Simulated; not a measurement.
## A series of single points on CdTe

System: CdTe (4 atoms in the cell).
Method: DFT PBE, scalar-relativistic, plane waves, PAW, PAW set soft_1, no spin polarisation.

The 5 runs differ only in the geometry, by a strain of the cell at fixed fractional positions. Against run 3, the strain is εxx = −0.5 η, εyy = −0.5 η and εzz = η. The structure derives from a Materials Project entry.

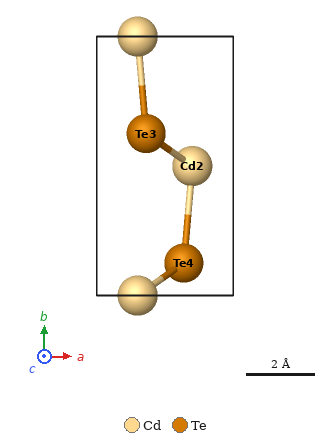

Figure 1. The structure of run 3 (ball-and-stick view of the cell of the calculation, set on other vectors, along the c axis; atoms are numbered from 1 in the order of the input).

## Input of run 3
```yaml
crystal:
  lattice:
    - [4.6759062032, 0.0, 0.0]
    - [-2.3379531016, 4.0494535577, 0.0]
    - [0.0, 0.0, 7.6685373764]
  atoms:
    - { symbol: Cd, position: [0.3001846787, 0.6666666667, 0.0002450465] }
    - { symbol: Cd, position: [0.6998153213, 0.3333333333, 0.5002450465] }
    - { symbol: Te, position: [0.3622676438, 0.6666666667, 0.3747549535] }
    - { symbol: Te, position: [0.6377323562, 0.3333333333, 0.8747549535] }
basis:
  ecutwfc: 420
kpoints:
  mp_grid: { grid: [9, 9, 4] }
hamiltonian:
  xc: pbe
  pseudopotentials: { kind: paw, paw: { folder: soft_1 } }
scf:
  occupations: { method: gaussian, width: 0.05 }
output:
  forces: true
  stress: true
  eigenvalues: true
```

Command:
```bash
dft run input.yaml --threads 1 --pin off --max-ram 2048MiB --backend cpu --events-out ev --progress --plain --runs-dir out
```

Lattice vectors (Å) and fractional positions of run 3:
```
   4.675906    0.000000    0.000000
  -2.337953    4.049454    0.000000
   0.000000    0.000000    7.668537
Cd  0.300185  0.666667  0.000245
Cd  0.699815  0.333333  0.500245
Te  0.362268  0.666667  0.374755
Te  0.637732  0.333333  0.874755
```

Run 2 differs from it as follows:
```diff
-    - [4.6759062032, 0.0, 0.0]
-    - [-2.3379531016, 4.0494535577, 0.0]
-    - [0.0, 0.0, 7.6685373764]
+    - [4.7577345618, 0.0, 0.0]
+    - [-2.3788672809, 4.120318995, 0.0]
+    - [0.0, 0.0, 7.4001385682]
```

## Results, with one run withheld

```csv
run,strain parameter η (%),"free energy per atom, from the lowest run given (meV)",pressure (GPa),gap on the mesh (eV)
1,−7.0000,56.24,0.76,0.69
2,−3.5000,?,?,?
3,0.0000,0.00,−0.11,0.58
4,3.5000,13.19,0.12,0.55
5,7.0000,46.88,0.72,0.52
```

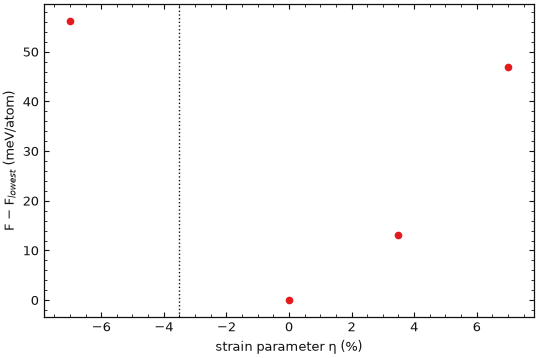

Figure 2. Free energy per atom of the runs given; the dotted line marks run 2.

What should run 2 give?

A quadratic polynomial in the coordinate, fitted to the 4 runs given, misses them by at most 1.54 meV per atom. With x = η − 0.8750, it reads F = 1.4056 + 1.1934 x + 1.0327 x² (meV per atom). At run 2 it gives 15.95 meV per atom, and the run itself gives 11.98. The fit has its minimum at η = 0.2972 %. So low a polynomial doesn't follow these energies more closely. The gap on the mesh goes, without turning, from 0.69 eV in run 1 to 0.52 eV in run 5; run 2 has 0.61 eV. These are gaps of this functional on this mesh, which can miss the band edges; they aren't the measured gap.

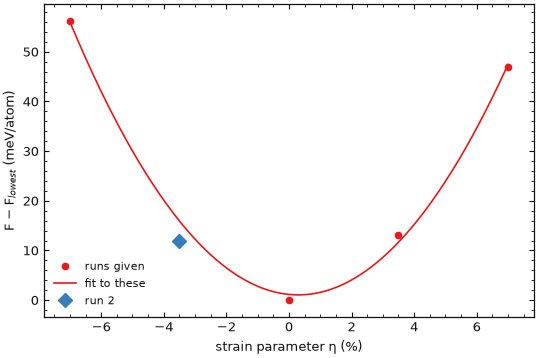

Figure 3. The fit and the withheld run.

## Output, shortened to warnings, some set-up lines, iterations and results (run 2)
```
Basis set: ecut = 420 eV, 2815 PW (Γ), exchange–correlation on 64×64×100 points (8 copies of the dense FFT grid, shifted against one another)
Symmetry: 2 space group operations
k-points: 123 of 324 (time reversal used)
Initial density: superposition of atomic densities (chi_scale 0.1, normalization cell, long waves kept (reshape's long-wave potential 0.00 eV rms))
[...]
SCF iter   1: F=—  HF=-30470.995476 eV  |F-HF|=—  |Δ(HF+E_count)|=         —  Δρ=2.10e-2  dr2=4.45e-1  ethr=3.10e-3  ⟨swp⟩=9.1  Hψ=23764  notcnv=0  defer=22
SCF iter   2: F=—  HF=-30470.920894 eV  |F-HF|=—  |Δ(HF+E_count)|=   7.46e-2  Δρ=9.79e-3  dr2=1.06e-1  ethr=6.17e-4  ⟨swp⟩=2.3  Hψ=9062  notcnv=0  defer=355
SCF iter   3: F=—  HF=-30470.932662 eV  |F-HF|=—  |Δ(HF+E_count)|=   1.18e-2  Δρ=3.81e-3  dr2=1.81e-2  ethr=1.47e-4  ⟨swp⟩=3.0  Hψ=9130  notcnv=0  defer=232
SCF iter   4: F=—  HF=-30470.934795 eV  |F-HF|=—  |Δ(HF+E_count)|=   2.13e-3  Δρ=6.04e-4  dr2=7.58e-4  ethr=2.52e-5  ⟨swp⟩=3.0  Hψ=9575  notcnv=0  defer=232
SCF iter   5: F=—  HF=-30470.935490 eV  |F-HF|=—  |Δ(HF+E_count)|=   6.95e-4  Δρ=2.65e-4  dr2=1.84e-4  ethr=1.05e-6  ⟨swp⟩=2.7  Hψ=8231  notcnv=0  defer=232
SCF iter   6: F=—  HF=-30470.935837 eV  |F-HF|=—  |Δ(HF+E_count)|=   3.47e-4  Δρ=6.14e-5  dr2=9.54e-6  ethr=2.56e-7  ⟨swp⟩=2.0  Hψ=7308  notcnv=0  defer=232
SCF iter   7: F=—  HF=-30470.935893 eV  |F-HF|=—  |Δ(HF+E_count)|=   5.68e-5  Δρ=1.90e-5  dr2=6.83e-7  ethr=1.32e-8  ⟨swp⟩=2.0  Hψ=7272  notcnv=0  defer=232
SCF iter   8: F=-30470.935897 eV  HF=-30470.935896 eV  |F-HF|=1.23e-7  |Δ(HF+E_count)|=   2.98e-6  Δρ=4.08e-6  dr2=3.73e-8  ethr=1.39e-10  ⟨swp⟩=13.0  Hψ=26479  notcnv=0
SCF 1 converged in 8 iterations: F = -30470.935897 eV  dr2 = 3.73e-8
SCF converged after 8 iterations
Free energy (F): -30470.935897 eV
Harris-Foulkes:  -30470.935896 eV  (|F-HF|=1.23e-7)
Internal energy: -30470.935897 eV  (E = F + TS)
E sigma→0 (E₀):  -30470.935897 eV
Fermi energy:    6.918475 eV
--- Per-component energies (eV) ---
  E_band       = -1631.326207
  E_kinetic    = 1223.887686
  E_local      = -11920.571116  (includes V_loc(G=0)·N_el)
  E_nonlocal   = 372.777276
  E_hartree    = 5599.139300
  E_xc         = -556.429064
  E_vxc        = -593.900136  (∫ρ·V_xc dr)
  E_paw        = -17543.889140  (= ΣΔE_a)
  E_vpaw       = -1911.798878  (= ΣTr[D̂ρ^β])
  E_aug_tail   = 0.000875  (compensation charges beyond the density's cutoff)
  E_ewald      = -7645.851714
  E_smearing   = -0.000000  (= −TS)
  E_closure    = 0.000000  (closes the sum)
  Σ components = -30470.935897   (vs F -30470.935897, Δ=0.00e0)
--- Forces (eV/Å), atoms counted from 1 ---
  atom   1  Cd     0.01040136     0.00715345    -0.28120429
  atom   2  Cd    -0.01040136    -0.00715345    -0.28120429
  atom   3  Te    -0.04162212     0.00261744     0.28117605
  atom   4  Te     0.04162212    -0.00261744     0.28117605
  max |Σ_I F_I| component: 5.65e-5 eV/Å
--- Stress (GPa, compression-positive) ---
       -1.039933      -0.277128       0.000000
       -0.277128      -1.010739       0.000000
        0.000000       0.000000       2.278942
  P = ⅓ Tr σ = 0.0761 GPa (0.761 kbar)
```

Time and hardware: 5 timed runs behind this (PBE single point; inputs of 4 atoms) took 2.3 to 2.4 min of wall time each (median 2.3 min), on one thread of Arm Neoverse N1. The hosts were shared, so the times are rough. The program was a development build.
